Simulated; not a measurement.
## Molecular dynamics of C₄H₁₄GaN₃ (part 1 of 4)

The run: molecular dynamics of C₄H₁₄GaN₃, SMILES C[N](C)[Ga]([NH2])[N](C)C. Method and program: RKS revPBE/def2-SVP.

The geometry comes from this level: PBE0-D4/def2-TZVP. Figures and captions count atoms from 1; the log counts them from 0 in places.

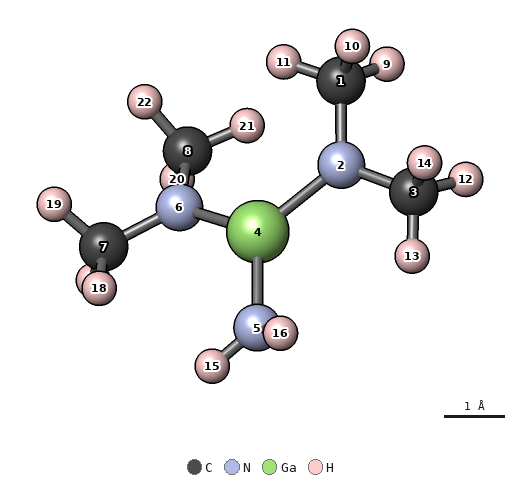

**Figure 1.** The input geometry (ball-and-stick view, seen at a tilt; atoms are numbered from 1 in the order of the input). Sticks mark near contacts. Bond lengths as drawn: C–H 1.09 to 1.10 Å, C–N 1.44 Å, Ga–N 1.82 to 1.83 Å and H–N 1.01 Å.

Input
```yaml
crystal:
  periodic: [false, false, false]
  atoms:
    - {symbol: C, position_ang: [1.773334, -1.220565, -0.970865]}
    - {symbol: N, position_ang: [0.911342, -0.120893, -1.304305]}
    - {symbol: C, position_ang: [1.257901, 0.511630, -2.548354]}
    - {symbol: Ga, position_ang: [-0.541008, 0.397519, -0.331236]}
    - {symbol: N, position_ang: [-1.791850, 1.450468, -1.144738]}
    - {symbol: N, position_ang: [-0.713729, -0.024625, 1.434797]}
    - {symbol: C, position_ang: [-1.973368, 0.043939, 2.123426]}
    - {symbol: C, position_ang: [0.378835, -0.383733, 2.296512]}
    - {symbol: H, position_ang: [2.814560, -0.897721, -0.811702]}
    - {symbol: H, position_ang: [1.792516, -1.975339, -1.772635]}
    - {symbol: H, position_ang: [1.437865, -1.723704, -0.062146]}
    - {symbol: H, position_ang: [2.287701, 0.901135, -2.531995]}
    - {symbol: H, position_ang: [0.595211, 1.354979, -2.755410]}
    - {symbol: H, position_ang: [1.192949, -0.185790, -3.398578]}
    - {symbol: H, position_ang: [-2.611210, 1.756434, -0.647508]}
    - {symbol: H, position_ang: [-1.990993, 1.345889, -2.125595]}
    - {symbol: H, position_ang: [-1.963813, 0.796245, 2.927830]}
    - {symbol: H, position_ang: [-2.782460, 0.303237, 1.436323]}
    - {symbol: H, position_ang: [-2.236702, -0.919055, 2.588091]}
    - {symbol: H, position_ang: [0.461953, 0.307647, 3.149627]}
    - {symbol: H, position_ang: [1.329636, -0.351906, 1.761622]}
    - {symbol: H, position_ang: [0.261830, -1.395789, 2.715538]}
basis:
  gaussian: {orbitals: def2-SVP}
hamiltonian: {xc: {name: revPBE}}
md: {timestep: 0.5 fs, n_steps: 30, ensemble: nvt_langevin, temperature: 1500, initial_velocities: maxwell_boltzmann, friction: 0.01, seed: 242}
```

Launch command:
```bash
dft run in.yaml --threads 4 --pin off --events-out ev --progress --plain --max-ram 66560MiB --backend cuda --devices 0, --max-vram 37GiB
```

The program's output
```
Functional definition: revPBE
  name "revPBE"
  cite "Zhang & Yang, Phys. Rev. Lett. 80, 890 (1998) doi:10.1103/PhysRevLett.80.890"
  cite "Perdew, Burke & Ernzerhof, Phys. Rev. Lett. 77, 3865 (1996) doi:10.1103/PhysRevLett.77.3865"
  parameter kappa = 1.245
  parameter beta = 0.06672455060314922
  exchange = pbe_x(kappa = kappa, mu = beta*pi^2/3)
  correlation = pbe_c(beta = beta)
2315 factors; their error is unknown
mean field evaluation 1: about -61176.9957 eV, gradient 1.1e2 eV
mean field evaluation 2: about -61107.8982 eV, gradient 2.0e2 eV
mean field evaluation 4: about -61204.7889 eV, gradient 1.6e1 eV
mean field evaluation 8: about -61205.2807 eV, gradient 2.0e-1 eV
mean field evaluation 16: about -61205.1589 eV, gradient 1.7e-3 eV
mean field -61205.15887125 eV, -2249.2481021717 hartree, gradient 1.5e-5 eV, S^2 0.000000; 0 other end points of the search recorded, 0 dependent functions left out
the calculation of the forces begins
reference -61205.15892690 eV, -2249.2481042167 hartree; 45, 45 occupied and 155, 155 virtual orbitals, 2315 factors
md step     0: t =     0.00 fs  T =  1431.8 K  F+E_penalty+E_count = -61205.15887125 eV  E_kin = 4.071690 eV  (33 SCF iters)
these checks for a lower state are left out or cut short: starts, cluster_reference, orbital_swaps, neighbouring_geometries, increment
2315 factors; their error is unknown
mean field -61204.99428357 eV, -2249.2420536861 hartree, gradient 1.0e-5 eV, S^2 0.000000; 0 other end points of the search recorded, 0 dependent functions left out
the calculation of the forces begins
reference -61204.99433919 eV, -2249.2420557301 hartree; 45, 45 occupied and 155, 155 virtual orbitals, 2315 factors
md step     1: t =     0.50 fs  T =  1295.6 K  F+E_penalty+E_count = -61204.99428357 eV  E_kin = 3.684379 eV  (32 SCF iters)
[... from here on the SCF iterations and repeated set-up lines of each step are left out, up to the last step ...]
md step     2: t =     1.00 fs  T =  1137.4 K  F+E_penalty+E_count = -61204.66555643 eV  E_kin = 3.234365 eV  (32 SCF iters)
md step     3: t =     1.50 fs  T =  1032.6 K  F+E_penalty+E_count = -61204.29296666 eV  E_kin = 2.936325 eV  (33 SCF iters)
md step     4: t =     2.00 fs  T =   922.7 K  F+E_penalty+E_count = -61203.97931257 eV  E_kin = 2.624029 eV  (33 SCF iters)
md step     5: t =     2.50 fs  T =   850.4 K  F+E_penalty+E_count = -61203.80780535 eV  E_kin = 2.418352 eV  (32 SCF iters)
md step     6: t =     3.00 fs  T =   822.9 K  F+E_penalty+E_count = -61203.78173362 eV  E_kin = 2.340118 eV  (33 SCF iters)
md step     7: t =     3.50 fs  T =   856.1 K  F+E_penalty+E_count = -61203.82031382 eV  E_kin = 2.434614 eV  (33 SCF iters)
md step     8: t =     4.00 fs  T =   893.0 K  F+E_penalty+E_count = -61203.84077033 eV  E_kin = 2.539569 eV  (32 SCF iters)
md step     9: t =     4.50 fs  T =   842.4 K  F+E_penalty+E_count = -61203.79590708 eV  E_kin = 2.395440 eV  (33 SCF iters)
md step    10: t =     5.00 fs  T =   806.4 K  F+E_penalty+E_count = -61203.69076398 eV  E_kin = 2.293305 eV  (32 SCF iters)
md step    11: t =     5.50 fs  T =   753.5 K  F+E_penalty+E_count = -61203.54756660 eV  E_kin = 2.142822 eV  (33 SCF iters)
md step    12: t =     6.00 fs  T =   673.0 K  F+E_penalty+E_count = -61203.39243047 eV  E_kin = 1.913965 eV  (33 SCF iters)
md step    13: t =     6.50 fs  T =   641.4 K  F+E_penalty+E_count = -61203.25836962 eV  E_kin = 1.823831 eV  (33 SCF iters)
md step    14: t =     7.00 fs  T =   614.1 K  F+E_penalty+E_count = -61203.17444070 eV  E_kin = 1.746317 eV  (33 SCF iters)
md step    15: t =     7.50 fs  T =   620.6 K  F+E_penalty+E_count = -61203.14922794 eV  E_kin = 1.764872 eV  (34 SCF iters)
md step    16: t =     8.00 fs  T =   611.1 K  F+E_penalty+E_count = -61203.17343276 eV  E_kin = 1.737849 eV  (34 SCF iters)
md step    17: t =     8.50 fs  T =   679.8 K  F+E_penalty+E_count = -61203.24405591 eV  E_kin = 1.933089 eV  (34 SCF iters)
md step    18: t =     9.00 fs  T =   683.0 K  F+E_penalty+E_count = -61203.37100779 eV  E_kin = 1.942158 eV  (34 SCF iters)
md step    19: t =     9.50 fs  T =   758.8 K  F+E_penalty+E_count = -61203.54694706 eV  E_kin = 2.157696 eV  (34 SCF iters)
md step    20: t =    10.00 fs  T =   789.5 K  F+E_penalty+E_count = -61203.75049283 eV  E_kin = 2.245086 eV  (34 SCF iters)
md step    21: t =    10.50 fs  T =   849.4 K  F+E_penalty+E_count = -61203.96093053 eV  E_kin = 2.415476 eV  (33 SCF iters)
md step    22: t =    11.00 fs  T =   927.2 K  F+E_penalty+E_count = -61204.13406398 eV  E_kin = 2.636578 eV  (33 SCF iters)
md step    23: t =    11.50 fs  T =   917.3 K  F+E_penalty+E_count = -61204.21741482 eV  E_kin = 2.608683 eV  (33 SCF iters)
md step    24: t =    12.00 fs  T =   922.7 K  F+E_penalty+E_count = -61204.19054591 eV  E_kin = 2.623951 eV  (33 SCF iters)
md step    25: t =    12.50 fs  T =   915.3 K  F+E_penalty+E_count = -61204.07200251 eV  E_kin = 2.602768 eV  (33 SCF iters)
md step    26: t =    13.00 fs  T =   880.8 K  F+E_penalty+E_count = -61203.90516228 eV  E_kin = 2.504867 eV  (33 SCF iters)
md step    27: t =    13.50 fs  T =   798.9 K  F+E_penalty+E_count = -61203.74319152 eV  E_kin = 2.271823 eV  (33 SCF iters)
md step    28: t =    14.00 fs  T =   793.4 K  F+E_penalty+E_count = -61203.62654992 eV  E_kin = 2.256279 eV  (33 SCF iters)
md step    29: t =    14.50 fs  T =   763.3 K  F+E_penalty+E_count = -61203.57112512 eV  E_kin = 2.170628 eV  (33 SCF iters)
these checks for a lower state are left out or cut short: starts, cluster_reference, orbital_swaps, neighbouring_geometries, increment
2315 factors; their error is unknown
mean field evaluation 256: about -61203.5737 eV, gradient 1.5e-5 eV
mean field -61203.57365347 eV, -2249.1898464929 hartree, gradient 1.5e-5 eV, S^2 0.000000; 0 other end points of the search recorded, 0 dependent functions left out
the calculation of the forces begins
reference -61203.57371071 eV, -2249.1898485965 hartree; 45, 45 occupied and 155, 155 virtual orbitals, 2315 factors
2315 factors; their error is unknown
mean field -61203.57365347 eV, -2249.1898464929 hartree, gradient 2.8e-5 eV, S^2 0.000000; 1 other end points of the search recorded, 0 dependent functions left out
the calculation of the forces begins
reference -61203.57371071 eV, -2249.1898485965 hartree; 45, 45 occupied and 155, 155 virtual orbitals, 2315 factors
md step    30: t =    15.00 fs  T =   738.9 K  F+E_penalty+E_count = -61203.57365347 eV  E_kin = 2.101146 eV  (34 SCF iters)
```

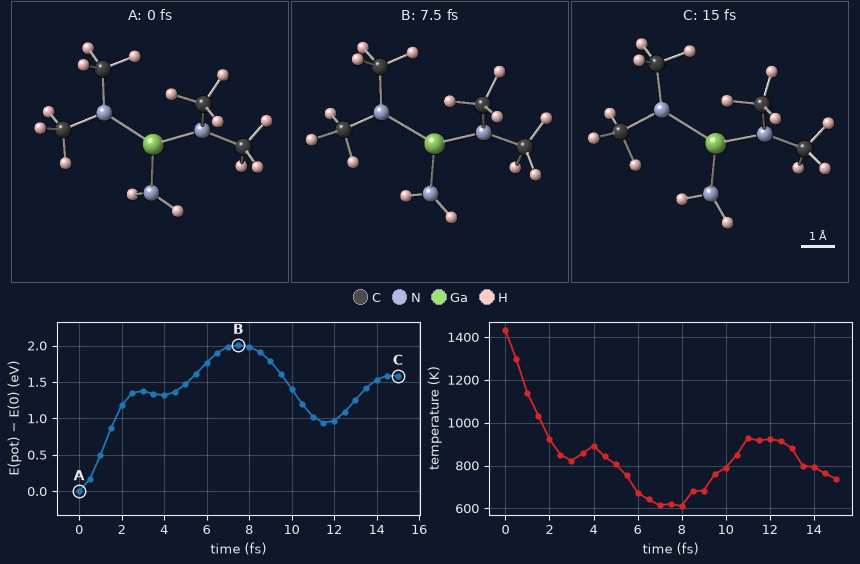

**Figure 2.** Frames of the molecular dynamics (ball-and-stick, seen at an oblique angle) above the curves, on which the letters mark them. The trajectory kept here has 31 frames over 15 fs. The temperature starts at 1432 K, ranges from 611 to 1432 K and averages 791 K over the second half. The potential energy ends 1.585 eV above its first value. After an unweighted best fit of the last frame on the first, the root-mean-square displacement is 0.25 Å, and H13 has moved furthest (0.46 Å).

```
Total energy: -61203.57371071 eV, -2249.1898485965 hartree
Atom 0 at     2.018547    -1.322774    -0.998793 Å, force    -1.063338     2.609150     2.364089 eV/Å
Atom 1 at     1.104530    -0.165297    -1.255893 Å, force    -0.368704     0.790776    -1.498094 eV/Å
Atom 2 at     1.246349     0.468723    -2.689538 Å, force    -3.872076    -0.008706     2.202656 eV/Å
Atom 3 at    -0.562268     0.369358    -0.286045 Å, force     1.342091     0.129516    -1.673038 eV/Å
Atom 4 at    -1.755168     1.459517    -1.217227 Å, force    -0.209394     0.546506    -3.031077 eV/Å
Atom 5 at    -0.770952     0.173399     1.517494 Å, force     0.527850     0.383433    -0.746944 eV/Å
Atom 6 at    -2.078639     0.175303     2.077711 Å, force     0.563103    -0.526083     0.875038 eV/Å
Atom 7 at     0.389304    -0.240464     2.271888 Å, force     0.246384    -1.161628    -3.195121 eV/Å
Atom 8 at     3.053557    -0.951073    -0.764702 Å, force    -0.135063    -0.272689    -0.097168 eV/Å
Atom 9 at     2.066117    -2.060572    -1.748101 Å, force    -0.004939    -1.373243    -1.862856 eV/Å
Atom 10 at     1.604252    -1.820153    -0.088708 Å, force     0.439633    -0.069068    -0.102255 eV/Å
Atom 11 at     2.148341     1.060823    -2.901601 Å, force     0.360352     0.180788     0.219746 eV/Å
Atom 12 at     0.222292     1.152987    -2.761911 Å, force     2.711426    -1.097493    -0.150719 eV/Å
Atom 13 at     1.086272    -0.319227    -3.450222 Å, force     0.290838    -0.109888    -0.263073 eV/Å
Atom 14 at    -2.455238     2.178073    -0.937604 Å, force     0.666840    -0.664986     0.239805 eV/Å
Atom 15 at    -1.674419     1.544476    -2.323711 Å, force    -0.191073    -0.383552     2.871751 eV/Å
Atom 16 at    -2.308127     0.847520     2.889610 Å, force     0.380923     1.793655     0.851980 eV/Å
Atom 17 at    -2.766110     0.429338     1.299725 Å, force    -1.289000    -0.233859    -0.805139 eV/Å
Atom 18 at    -2.288481    -0.723928     2.661006 Å, force    -0.562585    -1.423054    -0.386175 eV/Å
Atom 19 at     0.510746     0.398971     3.079455 Å, force     0.392179     1.050003     2.858894 eV/Å
Atom 20 at     1.290931    -0.045882     1.622190 Å, force    -0.303667    -0.080194     0.352277 eV/Å
Atom 21 at     0.394409    -1.342559     2.404975 Å, force     0.078222    -0.079382     0.975423 eV/Å
Dipole moment:    -0.088679     0.011712    -0.046420 e Å
```

Trajectory as extended XYZ (Å, eV, eV/Å), 31 frames, from step=0 to step=30
```
22
Properties=species:S:1:pos:R:3:forces:R:3 step=0 time_fs=0.0 energy=-61205.15887 temperature=1431.8
C     1.7733   -1.2206   -0.9709   -0.1093   0.0687   0.0211
N     0.9113   -0.1209   -1.3043    0.0814  -0.0094  -0.0382
C     1.2579    0.5116   -2.5484   -0.0884   0.0044   0.1152
Ga   -0.5410    0.3975   -0.3312   -0.1689   0.0554  -0.0894
N    -1.7918    1.4505   -1.1447    0.3667   0.1593   0.1176
N    -0.7137   -0.0246    1.4348   -0.0023  -0.0268   0.0801
C    -1.9734    0.0439    2.1234    0.0711   0.0077  -0.1292
C     0.3788   -0.3837    2.2965   -0.0453   0.0433  -0.1109
H     2.8146   -0.8977   -0.8117    0.5826   0.1059   0.0884
H     1.7925   -1.9753   -1.7726    0.0595  -0.4443  -0.3989
H     1.4379   -1.7237   -0.0621   -0.1293  -0.2932   0.4423
H     2.2877    0.9011   -2.5320    0.5548   0.2279  -0.0589
H     0.5952    1.3550   -2.7554   -0.3184   0.4451  -0.1421
H     1.1929   -0.1858   -3.3986   -0.0047  -0.3292  -0.5062
H    -2.6112    1.7564   -0.6475   -0.5677   0.2312   0.3263
H    -1.9910    1.3459   -2.1256   -0.1619  -0.0767  -0.6820
H    -1.9638    0.7962    2.9278   -0.0607   0.3864   0.4612
H    -2.7825    0.3032    1.4363   -0.4496   0.1278  -0.3234
H    -2.2367   -0.9191    2.5881   -0.1992  -0.4935   0.2840
H     0.4620    0.3076    3.1496    0.0971   0.3342   0.4894
H     1.3296   -0.3519    1.7616    0.5010   0.0103  -0.2159
H     0.2618   -1.3958    2.7155   -0.0083  -0.5346   0.2697
22
Properties=species:S:1:pos:R:3:forces:R:3 step=1 time_fs=0.5 energy=-61204.99428 temperature=1295.6
C     1.7807   -1.2242   -0.9722   -0.1604   0.4874   0.6001
N     0.9167   -0.1211   -1.3090    0.0960  -0.1762   0.4941
C     1.2605    0.5022   -2.5439   -1.7077   0.6076  -0.6872
Ga   -0.5417    0.3959   -0.3290   -0.1053   0.0724  -0.1713
N    -1.7898    1.4531   -1.1519   -0.0657   0.3520   0.8568
N    -0.7143   -0.0169    1.4405   -0.1657  -0.0582  -0.0852
C    -1.9794    0.0473    2.1252    1.2288  -0.0121  -0.0671
C     0.3711   -0.3810    2.2941    0.6226  -0.2085  -0.7801
H     2.8262   -0.9089   -0.8125    0.4969   0.1295   0.1032
H     1.7951   -1.9572   -1.7652    0.0770  -0.9544  -0.9296
H     1.4438   -1.7373   -0.0636   -0.0939  -0.1800   0.3116
H     2.2514    0.9162   -2.5670    1.5122   0.4503   0.0662
H     0.5769    1.3781   -2.7406    0.2594  -0.4625  -0.0409
H     1.1784   -0.1993   -3.4033   -0.0008  -0.0845  -0.2987
H    -2.6184    1.7826   -0.6514    0.0415  -0.0201  -0.0704
H    -1.9771    1.3451   -2.1280   -0.2585  -0.0940  -0.9848
H    -1.9657    0.8119    2.8947   -0.1154   0.6360   0.9580
H    -2.7445    0.2979    1.4439   -1.5569   0.4852  -1.2579
H    -2.2456   -0.9054    2.5629   -0.3200  -1.0002   0.6723
H     0.4745    0.2853    3.1360    0.1005   0.9133   1.0812
H     1.3271   -0.3339    1.7451    0.1906  -0.0752  -0.0064
H     0.2753   -1.3844    2.7220   -0.0752  -0.8081   0.2363
22
Properties=species:S:1:pos:R:3:forces:R:3 step=2 time_fs=1.0 energy=-61204.66556 temperature=1137.4
C     1.7878   -1.2272   -0.9733   -0.2406   0.7958   1.1829
N     0.9220   -0.1206   -1.3137    0.1204  -0.3518   1.0419
C     1.2624    0.4934   -2.5395   -2.9498   1.0210  -1.3752
Ga   -0.5421    0.3942   -0.3267   -0.0646   0.1093  -0.2649
N    -1.7882    1.4555   -1.1591   -0.4418   0.5465   1.5994
N    -0.7152   -0.0088    1.4459   -0.3091  -0.0773  -0.2148
C    -1.9849    0.0502    2.1272    2.2812   0.0073   0.0812
C     0.3632   -0.3778    2.2916    1.2835  -0.4652  -1.4100
H     2.8381   -0.9210   -0.8147    0.4122   0.1592   0.1208
H     1.7973   -1.9414   -1.7612    0.0821  -1.3965  -1.3877
H     1.4482   -1.7506   -0.0618   -0.0244  -0.0280   0.0961
H     2.2213    0.9314   -2.6005    2.2526   0.6561   0.1305
H     0.5588    1.3987   -2.7274    0.6770  -1.1421   0.0070
H     1.1639   -0.2133   -3.4068    0.0163   0.1369  -0.1103
H    -2.6254    1.8088   -0.6541    0.5992  -0.2781  -0.4377
H    -1.9635    1.3459   -2.1305   -0.3542  -0.1128  -1.3130
H    -1.9689    0.8283    2.8647   -0.1629   0.8504   1.3789
H    -2.7123    0.2958    1.4476   -2.5619   0.8099  -2.1727
H    -2.2532   -0.8941    2.5404   -0.4503  -1.4815   1.0191
H     0.4877    0.2626    3.1272    0.1113   1.4591   1.6356
H     1.3274   -0.3145    1.7309   -0.1453  -0.1692   0.2069
H     0.2875   -1.3742    2.7272   -0.1310  -1.0490   0.1861
22
Properties=species:S:1:pos:R:3:forces:R:3 step=3 time_fs=1.5 energy=-61204.29297 temperature=1032.6
C     1.7946   -1.2306   -0.9741   -0.2889   0.9931   1.6839
N     0.9275   -0.1197   -1.3185    0.1425  -0.5519   1.6081
C     1.2635    0.4851   -2.5358   -3.7355   1.3488  -1.9989
Ga   -0.5424    0.3927   -0.3242   -0.0257   0.1535  -0.3824
N    -1.7868    1.4578   -1.1661   -0.7089   0.6869   2.1213
N    -0.7163   -0.0003    1.4507   -0.4705  -0.0892  -0.3067
C    -1.9898    0.0529    2.1295    3.0328   0.0631   0.2193
C     0.3549   -0.3743    2.2890    1.9279  -0.7162  -1.8970
H     2.8516   -0.9337   -0.8176    0.2843   0.1761   0.1268
H     1.7987   -1.9301   -1.7603    0.0794  -1.7193  -1.7227
H     1.4528   -1.7644   -0.0574    0.0553   0.1484  -0.1610
H     2.1986    0.9473   -2.6323    2.6462   0.7701   0.1605
H     0.5392    1.4152   -2.7147    0.9882  -1.6337   0.0143
H     1.1500   -0.2277   -3.4110    0.0449   0.3495   0.0814
H    -2.6291    1.8346   -0.6570    1.0122  -0.4974  -0.7207
H    -1.9513    1.3476   -2.1354   -0.4159  -0.1155  -1.4998
H    -1.9730    0.8462    2.8385   -0.2059   0.9767   1.6843
H    -2.6881    0.2965    1.4474   -3.2883   1.0477  -2.8918
H    -2.2608   -0.8871    2.5210   -0.5522  -1.8288   1.2810
H     0.4998    0.2416    3.1228    0.1269   1.9012   2.0823
H     1.3286   -0.2932    1.7168   -0.4768  -0.2746   0.4263
H     0.2982   -1.3670    2.7322   -0.1718  -1.1886   0.0916
22
Properties=species:S:1:pos:R:3:forces:R:3 step=4 time_fs=2.0 energy=-61203.97931 temperature=922.7
C     1.8013   -1.2340   -0.9744   -0.3060   1.0618   2.0107
N     0.9334   -0.1190   -1.3241    0.1445  -0.7641   2.2111
C     1.2641    0.4771   -2.5327   -4.0715   1.6822  -2.5994
Ga   -0.5430    0.3913   -0.3219    0.0216   0.1898  -0.4969
N    -1.7860    1.4594   -1.1724   -0.9151   0.7605   2.2679
N    -0.7175    0.0085    1.4560   -0.6444  -0.0965  -0.4170
C    -1.9942    0.0556    2.1321    3.3446   0.1052   0.2226
C     0.3468   -0.3705    2.2861    2.5129  -1.0022  -2.1534
H     2.8660   -0.9459   -0.8217    0.1272   0.1811   0.1249
H     1.7987   -1.9225   -1.7634    0.0747  -1.8946  -1.8779
H     1.4574   -1.7761   -0.0505    0.1364   0.3160  -0.4244
H     2.1831    0.9629   -2.6637    2.6942   0.7520   0.1973
H     0.5205    1.4264   -2.7009    1.2064  -1.9590  -0.0172
H     1.1371   -0.2418   -3.4160    0.0767   0.5369   0.2578
H    -2.6303    1.8596   -0.6608    1.3041  -0.6812  -0.9377
H    -1.9391    1.3488   -2.1458   -0.4245  -0.0807  -1.3801
H    -1.9772    0.8645    2.8168   -0.2523   1.0175   1.8863
H    -2.6723    0.3001    1.4421   -3.6152   1.1546  -3.2552
H    -2.2698   -0.8857    2.5048   -0.5983  -1.9497   1.4238
H     0.5118    0.2260    3.1196    0.1442   2.2106   2.3995
H     1.3293   -0.2730    1.7030   -0.7554  -0.3786   0.6145
H     0.3079   -1.3638    2.7388   -0.2046  -1.1617  -0.0572
```

The run behind this (22 atoms in its input) needed 36 s of wall time on one NVIDIA H100 GPU, with 4 threads of AMD EPYC 7R13. The host and GPU were shared with other jobs. The program was a development build.
